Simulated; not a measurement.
# The self-interstitial O_i (8-fold void) in SiO2 (P3_221) at charge +1

Aim: the structure, spin and electronic states of O_i (8-fold void) in SiO2 (P3_221) with charge +1. The model is a cell of 72 host atoms with 1 O put in.

Calculated with an electronic-structure code; plane-wave PAW DFT, PBEsol and r2SCAN; relaxation and single points of a defect supercell at fixed charge in a uniform background.

## (1) The structure

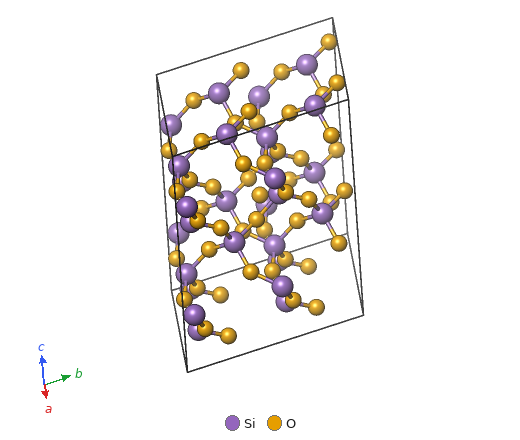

Start, viewed slightly off an axis; silicon purple, oxygen orange. Some periodic images of atoms are drawn too.

The cell holds 73 atoms: 24 Si and 49 O. Its edges and angles: a = 9.896 Å, b = 9.896 Å, c = 10.882 Å, α = 90.0°, β = 90.0°, γ = 120.0°. It derives from SiO2 (space group P3_221). Nearest the centre at fractional (1.000, 0.174, 0.417): O73 at 0.00 Å, O53 at 2.28 Å, O4 at 2.28 Å, O59 at 2.28 Å, O7 at 2.28 Å, O15 at 2.39 Å, O45 at 2.39 Å, Si11 at 2.48 Å. The cell carries charge +1.

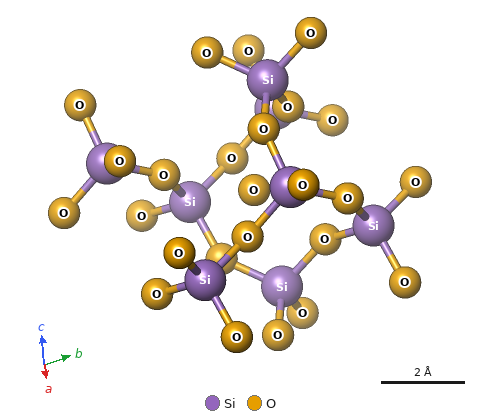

The atoms within 5 Å of the centre.

As a file:

```xyz
73
Lattice="9.8960 0.0000 0.0000 -4.9480 8.5702 0.0000 0.0000 0.0000 10.8825" Properties=species:S:1:pos:R:3 pbc="T T T"
Si   -1.1637    2.0156    1.8137
Si    1.3103    2.2695    0.0000
Si    2.3274    0.0000    3.6275
O    -1.0931    3.1412    2.9807
O     0.7930    3.6611    4.7945
O     0.3002    1.7678    1.1670
O     1.3809    1.1438    4.2742
O     2.7742    2.5173    0.6467
O     3.2670    0.6239    2.4605
Si   -1.1637    2.0156    7.2550
Si    1.3103    2.2695    5.4412
Si    2.3274    0.0000    9.0687
O    -1.0931    3.1412    8.4220
O     0.7930    3.6611   10.2357
O     0.3002    1.7678    6.6082
O     1.3809    1.1438    9.7155
O     2.7742    2.5173    6.0880
O     3.2670    0.6239    7.9017
Si   -3.6377    6.3007    1.8137
Si   -1.1637    6.5546    0.0000
Si   -0.1466    4.2851    3.6275
O    -3.5671    7.4263    2.9807
O    -1.6810    7.9462    4.7945
O    -2.1738    6.0529    1.1670
O    -1.0931    5.4289    4.2742
O     0.3002    6.8024    0.6467
O     0.7930    4.9090    2.4605
Si   -3.6377    6.3007    7.2550
Si   -1.1637    6.5546    5.4412
Si   -0.1466    4.2851    9.0687
O    -3.5671    7.4263    8.4220
O    -1.6810    7.9462   10.2357
O    -2.1738    6.0529    6.6082
O    -1.0931    5.4289    9.7155
O     0.3002    6.8024    6.0880
O     0.7930    4.9090    7.9017
Si    3.7843    2.0156    1.8137
Si    6.2583    2.2695    0.0000
Si    7.2754    0.0000    3.6275
O     3.8549    3.1412    2.9807
O     5.7410    3.6611    4.7945
O     5.2481    1.7678    1.1670
O     6.3288    1.1438    4.2742
O     7.7221    2.5173    0.6467
O     8.2149    0.6239    2.4605
Si    3.7843    2.0156    7.2550
Si    6.2583    2.2695    5.4412
Si    7.2754    0.0000    9.0687
O     3.8549    3.1412    8.4220
O     5.7410    3.6611   10.2357
O     5.2481    1.7678    6.6082
O     6.3288    1.1438    9.7155
O     7.7221    2.5173    6.0880
O     8.2149    0.6239    7.9017
Si    1.3103    6.3007    1.8137
Si    3.7843    6.5546    0.0000
Si    4.8014    4.2851    3.6275
O     1.3809    7.4263    2.9807
O     3.2670    7.9462    4.7945
O     2.7742    6.0529    1.1670
O     3.8549    5.4289    4.2742
O     5.2481    6.8024    0.6467
O     5.7410    4.9090    2.4605
Si    1.3103    6.3007    7.2550
Si    3.7843    6.5546    5.4412
Si    4.8014    4.2851    9.0687
O     1.3809    7.4263    8.4220
O     3.2670    7.9462   10.2357
O     2.7742    6.0529    6.6082
O     3.8549    5.4289    9.7155
O     5.2481    6.8024    6.0880
O     5.7410    4.9090    7.9017
O     9.0362    1.4891    4.5344
```

Known beforehand: the electronic dielectric constant, (2.49, 2.49, 2.52), and the static one, (4.62, 4.62, 4.85), from a response run on this crystal (DFPT, PBEsol) at that run's own cell.

The cell's shortest repeat is 9.9 Å.

The total moment is held at 1 μB.

## (2) Geometry, PBEsol

Each atom starts 0.05 Å or so off its site in a random direction: a symmetric start keeps its symmetry, and would miss off-centre moves and Jahn–Teller distortions. Forces are taken at one point at (¼, ¼, ¼). The cell holds 1 electron fewer than the neutral one, with a uniform background that keeps it neutral on the whole. The electron count is odd, so at least one spin is unpaired; this run locks the moment at 1 μB.

Input file qp1_M1.relax/input.yaml:

```yaml
crystal:
  lattice:
    - [4.94798667, 0.0, 0.0]
    - [-2.47399333, 4.28508215, 0.0]
    - [0.0, 0.0, 5.44123921]
  atoms:
    - { symbol: Si, position: [0.0, 0.47037431, 0.33333333] }
    - { symbol: Si, position: [0.52962569, 0.52962569, 0.0] }
    - { symbol: Si, position: [0.47037431, 0.0, 0.66666667] }
    - { symbol: O, position: [0.1456078, 0.73306497, 0.54780649] }
    - { symbol: O, position: [0.58745717, 0.8543922, 0.88113982] }
    - { symbol: O, position: [0.26693503, 0.41254283, 0.21447315] }
    - { symbol: O, position: [0.41254283, 0.26693503, 0.78552685] }
    - { symbol: O, position: [0.8543922, 0.58745717, 0.11886018] }
    - { symbol: O, position: [0.73306497, 0.1456078, 0.45219351] }
  supercell: [2, 2, 2]
  defects:
    - { interstitial: { symbol: O, position: [1.0, 0.173757, 0.416667] } }
total_charge: 1
basis:
  ecutwfc: 420
  xc_grid: 2
hamiltonian:
  xc: pbesol
kpoints:
  mp_grid: { grid: [1, 1, 1], shift: [0.25, 0.25, 0.25] }
magnetization:
  spin_polarized: true
  initial_magnetization: 1
  spin_locking: { lock_magnetization: hard }
scf:
  occupations: { method: fixed }
  max_iter: 80
output:
  forces: true
  charged_corrections: { epsilon: [2.49, 2.49, 2.52], static_epsilon: [4.62, 4.62, 4.85] }
relax:
  f_tol: 0.02
  max_steps: 80
  random_displacement: { amplitude: 0.05, seed: 797 }
checkpoint:
  write: "../qp1_M1.relax.run"
  compress: false
  write_wavefunctions: true
  write_every: 100000
```

Run with:

```sh
$ dft run input.yaml --threads 8 --pin off --max-ram 22609MiB --backend cpu --events-out ev --progress --plain --runs-dir out
```

Numbers of over 12 decimals in the logs are rounded to 6 here.

The log of the run:

```text
[... repeated set-up lines and file paths are left out, and long positions are rounded to six places ...]
Engine: dft, aarch64-unknown-linux-gnu
Pseudopotentials: kind: paw
Pseudopotential: Si, paw, valence charge 4, recommended cutoff 420 eV (normal), Si.paw
Pseudopotential: O, paw, valence charge 6, recommended cutoff 420 eV (normal), O.paw
Functional definition: PBEsol
  exchange = pbesol_x
  correlation = pbesol_c
Crystal: 73 atoms, lattice volume = 922.944 Å³
Basis set: ecut = 420 eV, 18049 PW (Γ), exchange–correlation on 144×144×150 points (8 copies of the dense FFT grid, shifted against one another)
Bands: 268, of which v1, the nominal top of the filled ones, is band 195 counted from 1 (194 counted from 0)
Symmetry: 1 space group operations
k-points: 1
Non-local potential: Si, projectors of the file, l = 0: 2, l = 1: 2, l = 2: 2
Non-local potential: O, projectors of the file, l = 0: 2, l = 1: 2, l = 2: 1
PAW form: soft (Blöchl's): semilocal exchange-correlation on the pseudo side does not see the compensation charge
PAW frozen core: Si, regenerated for the run's functional, and the local potential with it (the file was generated under x = pbe(κ = 0.804, μ = 0.219515), c = pbe(β = 0.066725))
PAW frozen core: O, regenerated for the run's functional, and the local potential with it (the file was generated under x = pbe(κ = 0.804, μ = 0.219515), c = pbe(β = 0.066725))
PAW one-centre angular grid: Si, 110 points (default); XC on 64 Gauss nodes
PAW one-centre angular grid: O, 110 points (default); XC on 64 Gauss nodes
Initial density: superposition of atomic densities (chi_scale 0.1, normalization cell, long waves kept (reshape's long-wave potential 0.17 eV rms))
Starting moments: Σ|m| = 1 μB on 73 of 73 sites
Initial wavefunctions: pseudopotential atomic-orbital guess
Functional: x = pbesol(κ = 0.804, μ = 0.123457), c = pbesol(β = 0.046)
SCF iter   1: F=—  HF=-42514.977639 eV  |F-HF|=—  |Δ(HF+E_count)|=         —  Δρ=6.92e-2 (↑6.46e-2 ↓6.92e-2)  dr2=1.53e2  dr2_m=1.11e0  M=1.000 μB ∫|m|=1.048 μB  β_m=0.30  ethr=3.10e-3  ⟨swp⟩=5.0  Hψ=1739  notcnv=0  defer=142
preconditioner: auto → Resta (q_TF=auto, 2.362 Å⁻¹)  ε∞=2.8  [insulator: Δε(μ)=0.163 eV  Ē_g=17.804 eV  n_scr=212 (ndim 8)  ℏωp=24.1 eV  f_vac=0.007  ε∞_Penn≈2.8]
spin=Collinear: Resta preconditioning applied to the charge; magnetization (m = ρ↑ − ρ↓) channel mixes plain (no charge-response kernel on spin).
SCF iter   2: F=—  HF=-42479.125829 eV  |F-HF|=—  |Δ(HF+E_count)|=    3.59e1  Δρ=3.16e-2 (↑3.16e-2 ↓3.02e-2)  dr2=3.03e1  dr2_m=3.91e-1  M=1.000 μB ∫|m|=1.098 μB  β_m=0.39  ethr=3.10e-3  ⟨swp⟩=3.0  Hψ=955  notcnv=0  defer=143
SCF iter   3: F=—  HF=-42473.651785 eV  |F-HF|=—  |Δ(HF+E_count)|=    5.47e0  Δρ=2.58e-2 (↑2.30e-2 ↓2.58e-2)  dr2=1.32e1  dr2_m=2.28e-1  M=1.000 μB ∫|m|=1.069 μB  β_m=0.38  ethr=3.10e-3  ⟨swp⟩=3.0  Hψ=855  notcnv=0  defer=143
SCF iter   4: F=—  HF=-42472.800653 eV  |F-HF|=—  |Δ(HF+E_count)|=   8.51e-1  Δρ=2.15e-2 (↑2.15e-2 ↓1.62e-2)  dr2=1.67e1  dr2_m=1.42e-1  M=1.000 μB ∫|m|=1.591 μB  β_m=0.47  ethr=3.10e-3  ⟨swp⟩=2.0  Hψ=852  notcnv=0  defer=143
SCF iter   5: F=—  HF=-42474.539543 eV  |F-HF|=—  |Δ(HF+E_count)|=    1.74e0  Δρ=1.84e-2 (↑1.84e-2 ↓1.83e-2)  dr2=9.89e0  dr2_m=7.34e-2  M=1.000 μB ∫|m|=1.183 μB  β_m=0.38  ethr=3.10e-3  ⟨swp⟩=3.0  Hψ=856  notcnv=0  defer=143
SCF iter   6: F=—  HF=-42473.592957 eV  |F-HF|=—  |Δ(HF+E_count)|=   9.47e-1  Δρ=1.39e-2 (↑1.39e-2 ↓1.33e-2)  dr2=6.01e0  dr2_m=4.19e-2  M=1.000 μB ∫|m|=1.244 μB  β_m=0.69  ethr=2.54e-3  ⟨swp⟩=2.0  Hψ=555  notcnv=0  defer=137
SCF iter   7: F=—  HF=-42472.804454 eV  |F-HF|=—  |Δ(HF+E_count)|=   7.89e-1  Δρ=7.83e-3 (↑7.80e-3 ↓7.83e-3)  dr2=2.56e0  dr2_m=2.86e-2  M=1.000 μB ∫|m|=1.428 μB  β_m=0.73  ethr=1.54e-3  ⟨swp⟩=2.0  Hψ=553  notcnv=0  defer=143
SCF iter   8: F=—  HF=-42472.703092 eV  |F-HF|=—  |Δ(HF+E_count)|=   1.01e-1  Δρ=1.46e-2 (↑1.46e-2 ↓9.00e-3)  dr2=2.02e0  dr2_m=5.51e-1  M=1.000 μB ∫|m|=1.968 μB  β_m=0.54  ethr=6.57e-4  ⟨swp⟩=2.0  Hψ=556  notcnv=0  defer=143
SCF iter   9: F=—  HF=-42472.649720 eV  |F-HF|=—  |Δ(HF+E_count)|=   5.34e-2  Δρ=1.16e-2 (↑1.16e-2 ↓5.04e-3)  dr2=1.01e0  dr2_m=4.51e-1  M=1.000 μB ∫|m|=2.061 μB  β_m=0.40  ethr=5.20e-4  ⟨swp⟩=2.0  Hψ=404  notcnv=0  defer=138
SCF iter  10: F=—  HF=-42472.710403 eV  |F-HF|=—  |Δ(HF+E_count)|=   6.07e-2  Δρ=9.09e-3 (↑9.09e-3 ↓4.29e-3)  dr2=9.47e-1  dr2_m=1.87e-1  M=1.000 μB ∫|m|=2.045 μB  β_m=0.41  ethr=2.59e-4  ⟨swp⟩=2.0  Hψ=773  notcnv=0  defer=143
SCF iter  11: F=—  HF=-42472.769895 eV  |F-HF|=—  |Δ(HF+E_count)|=   5.95e-2  Δρ=1.31e-2 (↑1.31e-2 ↓2.08e-3)  dr2=2.39e0  dr2_m=4.12e-1  M=1.000 μB ∫|m|=2.908 μB  β_m=0.20  ethr=2.44e-4  ⟨swp⟩=2.0  Hψ=700  notcnv=0  defer=143  recentre
SCF iter  12: F=—  HF=-42472.693192 eV  |F-HF|=—  |Δ(HF+E_count)|=   7.67e-2  Δρ=5.77e-3 (↑5.77e-3 ↓2.34e-3)  dr2=3.21e-1  dr2_m=1.06e-1  M=1.000 μB ∫|m|=2.417 μB  β_m=0.71  ethr=2.44e-4  ⟨swp⟩=2.0  Hψ=701  notcnv=0  defer=137
SCF iter  13: F=—  HF=-42472.796515 eV  |F-HF|=—  |Δ(HF+E_count)|=   1.03e-1  Δρ=8.55e-3 (↑8.55e-3 ↓2.54e-3)  dr2=1.44e0  dr2_m=9.73e-2  M=1.000 μB ∫|m|=2.098 μB  β_m=0.51  ethr=8.24e-5  ⟨swp⟩=3.0  Hψ=714  notcnv=0  defer=143  recentre
SCF iter  14: F=—  HF=-42472.735847 eV  |F-HF|=—  |Δ(HF+E_count)|=   6.07e-2  Δρ=9.23e-3 (↑9.23e-3 ↓1.95e-3)  dr2=1.07e0  dr2_m=2.04e-1  M=1.000 μB ∫|m|=2.809 μB  β_m=0.43  ethr=8.24e-5  ⟨swp⟩=3.0  Hψ=856  notcnv=0  defer=143
SCF iter  15: F=—  HF=-42472.715825 eV  |F-HF|=—  |Δ(HF+E_count)|=   2.00e-2  Δρ=6.71e-3 (↑6.71e-3 ↓1.31e-3)  dr2=5.70e-1  dr2_m=1.08e-1  M=1.000 μB ∫|m|=2.700 μB  β_m=0.44  ethr=8.24e-5  ⟨swp⟩=2.0  Hψ=627  notcnv=0  defer=143
SCF iter  16: F=—  HF=-42472.727219 eV  |F-HF|=—  |Δ(HF+E_count)|=   1.14e-2  Δρ=8.33e-3 (↑8.33e-3 ↓6.38e-4)  dr2=9.37e-1  dr2_m=1.53e-1  M=1.000 μB ∫|m|=2.853 μB  β_m=0.35  ethr=8.24e-5  ⟨swp⟩=2.0  Hψ=406  notcnv=0  defer=143
SCF iter  17: F=—  HF=-42472.718735 eV  |F-HF|=—  |Δ(HF+E_count)|=   8.48e-3  Δρ=4.85e-3 (↑4.85e-3 ↓6.79e-4)  dr2=3.56e-1  dr2_m=4.65e-2  M=1.000 μB ∫|m|=2.274 μB  β_m=0.30  ethr=8.24e-5  ⟨swp⟩=2.0  Hψ=480  notcnv=0  defer=143
SCF iter  18: F=—  HF=-42472.709739 eV  |F-HF|=—  |Δ(HF+E_count)|=   9.00e-3  Δρ=1.47e-3 (↑1.47e-3 ↓5.00e-4)  dr2=3.08e-2  dr2_m=5.28e-3  M=1.000 μB ∫|m|=2.429 μB  β_m=0.50  ethr=8.24e-5  ⟨swp⟩=1.0  Hψ=402  notcnv=0  defer=136
SCF iter  19: F=—  HF=-42472.717728 eV  |F-HF|=—  |Δ(HF+E_count)|=   7.99e-3  Δρ=2.53e-3 (↑2.53e-3 ↓7.19e-4)  dr2=1.07e-1  dr2_m=1.18e-2  M=1.000 μB ∫|m|=2.393 μB  β_m=0.50  ethr=7.91e-6  ⟨swp⟩=2.5  Hψ=715  notcnv=0  defer=143
[...]
relax step  14: F+E_penalty+E_count = -42477.57796830 eV  Δ(F+E_penalty+E_count) = -1.079e-1 eV  max|allowed force component| = 6.503e-1 eV/Å  Δτ_max = 0.1963 Å  (7 SCF iters, dr2 threshold 7.86e-5 eV, accepted)
relax step  15: F+E_penalty+E_count = -42477.66970423 eV  Δ(F+E_penalty+E_count) = -9.174e-2 eV  max|allowed force component| = 1.933e-1 eV/Å  Δτ_max = 0.2000 Å  (7 SCF iters, dr2 threshold 1.00e-4 eV, accepted)
relax step  16: F+E_penalty+E_count = -42477.65127616 eV  Δ(F+E_penalty+E_count) = +1.843e-2 eV  max|allowed force component| = 8.885e-1 eV/Å  Δτ_max = 0.2000 Å  (9 SCF iters, dr2 threshold 3.30e-6 eV, rejected (line search))
relax step  17: F+E_penalty+E_count = -42477.70791207 eV  Δ(F+E_penalty+E_count) = -3.821e-2 eV  max|allowed force component| = 1.360e-1 eV/Å  Δτ_max = 0.1000 Å  (10 SCF iters, accepted)
relax step  18: F+E_penalty+E_count = -42477.72027312 eV  Δ(F+E_penalty+E_count) = -1.236e-2 eV  max|allowed force component| = 6.854e-2 eV/Å  Δτ_max = 0.0530 Å  (8 SCF iters, dr2 threshold 1.63e-6 eV, accepted)
relax step  19: F+E_penalty+E_count = -42477.72252557 eV  Δ(F+E_penalty+E_count) = -2.252e-3 eV  max|allowed force component| = 6.313e-2 eV/Å  Δτ_max = 0.0302 Å  (8 SCF iters, dr2 threshold 1.19e-6 eV, accepted)
relax step  20: F+E_penalty+E_count = -42477.72397517 eV  Δ(F+E_penalty+E_count) = -1.450e-3 eV  max|allowed force component| = 7.256e-2 eV/Å  Δτ_max = 0.0307 Å  (8 SCF iters, dr2 threshold 1.01e-6 eV, accepted)
relax step  21: F+E_penalty+E_count = -42477.72463147 eV  Δ(F+E_penalty+E_count) = -6.563e-4 eV  max|allowed force component| = 5.249e-2 eV/Å  Δτ_max = 0.0208 Å  (6 SCF iters, dr2 threshold 4.47e-6 eV, accepted)
relax step  22: F+E_penalty+E_count = -42477.72509248 eV  Δ(F+E_penalty+E_count) = -4.610e-4 eV  max|allowed force component| = 1.457e-2 eV/Å  Δτ_max = 0.0111 Å  (6 SCF iters, dr2 threshold 1.44e-6 eV, accepted)
iter 1 solved again at ethr=3.01e-11 eV; its pass at ethr=3.10e-3 eV (dr2=1.17e-7 eV) is discarded
SCF iter   1: F=—  HF=-42477.725092 eV  |F-HF|=—  |Δ(HF+E_count)|=         —  Δρ=2.45e-6 (↑2.04e-6 ↓2.45e-6)  dr2=1.17e-7  dr2_m=9.71e-9  M=1.000 μB ∫|m|=1.068 μB  β_m=0.30  ethr=3.01e-11  ⟨swp⟩=1.0  Hψ=1220  notcnv=0  defer=136
iter 2 did not close the SCF: its close was put off for a magnetic moment that had not settled (scf_convergence_deferred on its scf_iter line)
SCF iter   2: F=-42477.725093 eV  HF=-42477.725092 eV  |F-HF|=2.55e-8  |Δ(HF+E_count)|=   9.51e-9  Δρ=1.62e-6 (↑1.32e-6 ↓1.62e-6)  dr2=5.28e-8  dr2_m=5.81e-9  M=1.000 μB ∫|m|=1.068 μB  β_m=0.55  ethr=2.57e-11  ⟨swp⟩=1.0  Hψ=1237  notcnv=0
SCF iter   3: F=-42477.725093 eV  HF=-42477.725093 eV  |F-HF|=5.82e-9  |Δ(HF+E_count)|=   3.07e-8  Δρ=6.21e-7 (↑5.07e-7 ↓6.21e-7)  dr2=1.05e-8  dr2_m=9.18e-10  M=1.000 μB ∫|m|=1.068 μB  ethr=1.36e-11  ⟨swp⟩=1.5  Hψ=1324  notcnv=0
SCF 23 converged in 3 iterations: F = -42477.725093 eV  dr2 = 1.05e-8
relax step  23: F+E_penalty+E_count = -42477.72509252 eV  Δ(F+E_penalty+E_count) = -4.028e-8 eV  max|allowed force component| = 1.459e-2 eV/Å  Δτ_max = 0.0000 Å  (3 SCF iters, accepted)
NSCF: frozen V_eff on 1 k-points
the band table was solved once a step of the walk had ended and its energy, with any forces and stress, was formed, with the checks that follow a solve (2899 applications of the Hamiltonian). They found nothing against the state; [...]
SCF converged after 3 iterations
Magnetization: 1.0000 μB (195.0000 up, 194.0000 down)
Absolute magnetization: 1.0707 μB (∫|ρ↑−ρ↓|, with the PAW one-centre terms)
Spin contamination: 0.0020 ħ² per cell (⟨S²⟩ above its minimum at these occupations)
Per-site moments (μB) at R_I (Å): [(-0.000206672, 0.667536), (4.809358616272803e-5, 0.667663), (-0.000571797, 0.652817), [... 70 left out ...]
Free energy (F): -42477.725093 eV
Harris-Foulkes:  -42477.725093 eV  (|F-HF|=5.82e-9)
Internal energy: -42477.725093 eV  (E = F + TS)
E sigma→0 (E₀):  -42477.725093 eV
Fermi energy:    2.480910 (↑ 2.404035, ↓ 2.480910) eV
--- Per-component energies (eV) ---
  E_band       = -1735.544765
  E_kinetic    = 9771.546671
  E_local      = -23968.107600  (includes V_loc(G=0)·N_el)
  E_nonlocal   = 2949.401152
  E_hartree    = 8551.606868
  E_xc         = -4896.723419
  E_vxc        = -5724.212722  (∫ρ·V_xc dr)
  E_paw        = -19489.657002  (= ΣΔE_a)
  E_vpaw       = -1867.513434  (= ΣTr[D̂ρ^β])
  E_aug_tail   = 0.126358  (compensation charges beyond the density's cutoff)
  E_ewald      = -15398.404684
  E_core_change = 2.486563  (= ΣΔE_core)
  E_smearing   = -0.000000  (= −TS)
  E_closure    = -0.000000  (closes the sum)
  E_deformation_potential = 11.802315  (in the stress; not in F)
  Σ components = -42477.725093   (vs F -42477.725093, Δ=0.00e0)
--- Forces (eV/Å), atoms counted from 1 ---
  atom   1  Si     0.00110252     0.00290241     0.00160143
  atom   2  Si    -0.00309094    -0.00341608     0.00271368
  [... 1 atom left out ...]
  atom   4  O     -0.00260008    -0.00142631    -0.00082020
  atom   5  O     -0.00018396    -0.00162231    -0.00219107
  [... 1 atom left out ...]
  atom   7  O     -0.00019735     0.00406886     0.00070827
  [... 3 atoms left out ...]
  atom  11  Si    -0.00401824     0.00224232     0.00831020
  [... 3 atoms left out ...]
  atom  15  O     -0.00089305    -0.00185302     0.00066122
  [... 23 atoms left out ...]
  atom  39  Si    -0.00476872     0.00544934    -0.01459288
  [... 5 atoms left out ...]
  atom  45  O     -0.00114790    -0.00180843     0.00424530
  [... 7 atoms left out ...]
  atom  53  O      0.00218432    -0.00186427     0.00132515
  [... 5 atoms left out ...]
  atom  59  O      0.00381691    -0.00599483     0.00641637
  [... 13 atoms left out ...]
  atom  73  O     -0.00258053    -0.00304459    -0.00095232
  max |Σ_I F_I| component: 4.39e-5 eV/Å
--- Charged-cell corrections in eV (Makov–Payne, q = +1.000 e, ε = [4.620, 4.620, 4.850]) ---
  F (periodic)     = -42477.725093  (uncorrected; the corrections below are reported, never added to it)
  E_corr1          = +0.447357  (monopole, q²α_M/2ε̄L, of the cell on which ε is isotropic)
  F Makov-Payne    = -42477.277736  (F + E_corr1; no measured alignment; for a localised charge, not one spread in a band: unchecked)
  no potential alignment in this run, which stands beside a crystal: run the host's input off dft write-host-input, and read the two finished runs by dft place-levels (neither reads a slab, a wire or a sheet, whose cell leaves a vacuum)
--- Band table (eV) ---
  k-point 0 ↑: bands = ["-21.3717", "-16.7806", "-16.6755", "-16.5481", [... 260 left out ...] "14.0362", "14.1208", "14.1509", "14.1846"]
  k-point 0 ↓: bands = ["-20.8847", "-16.7738", "-16.6674", "-16.5408", [... 260 left out ...] "14.0461", "14.1267", "14.1571", "14.1912"]
--- Relaxed structure (23 steps of the walk, 22 accepted, 0 SCFs on fresh bases) ---
  F+E_penalty+E_count = -42477.72509252 eV   max|allowed force component| = 1.459e-2 eV/Å
  atoms:
    - { symbol: Si, position: [-0.007590, 0.237079, 0.164837] }
    - { symbol: Si, position: [0.258981, 0.266848, 0.003127] }
    [... 1 atom left out ...]
    - { symbol: O, position: [0.066099, 0.368797, 0.272696] }
    - { symbol: O, position: [0.292970, 0.419566, 0.431238] }
    [... 1 atom left out ...]
    - { symbol: O, position: [0.199024, 0.116867, 0.404556] }
    [... 3 atoms left out ...]
    - { symbol: Si, position: [0.271330, 0.277595, 0.513267] }
    [... 3 atoms left out ...]
    - { symbol: O, position: [0.137062, 0.211779, 0.614302] }
    [... 23 atoms left out ...]
    - { symbol: Si, position: [0.724876, 0.000680, 0.333011] }
    [... 5 atoms left out ...]
    - { symbol: O, position: [0.851001, 0.077147, 0.222234] }
    [... 7 atoms left out ...]
    - { symbol: O, position: [0.927459, 0.291181, 0.557477] }
    [... 5 atoms left out ...]
    - { symbol: O, position: [0.788336, 0.928093, 0.438049] }
    [... 13 atoms left out ...]
    - { symbol: O, position: [0.059931, 0.098362, 0.366417] }
```

Elapsed: 9.4 min, on 8 threads of Arm Neoverse V2, shared host; peak memory 2.8 GiB; 56 min of CPU time.

[end of part 1 of 2]

[Logs are printed without paths, hosts, clocks, repeated set-up lines and the standing remarks that a program may print on its own settings, such as how far it seeks lower states.]

[Hosts, paths, dates, database ids (printed as entryN), source tags and the programs' standing remarks are cut or masked in the printed files.]

[A defect's name tells the site on which it was built; relaxed atoms can leave that site.]

[For some hosts the program warned that the k-mesh of the response run may be too coarse for force constants and the static dielectric constant; such warnings are not shown here.]
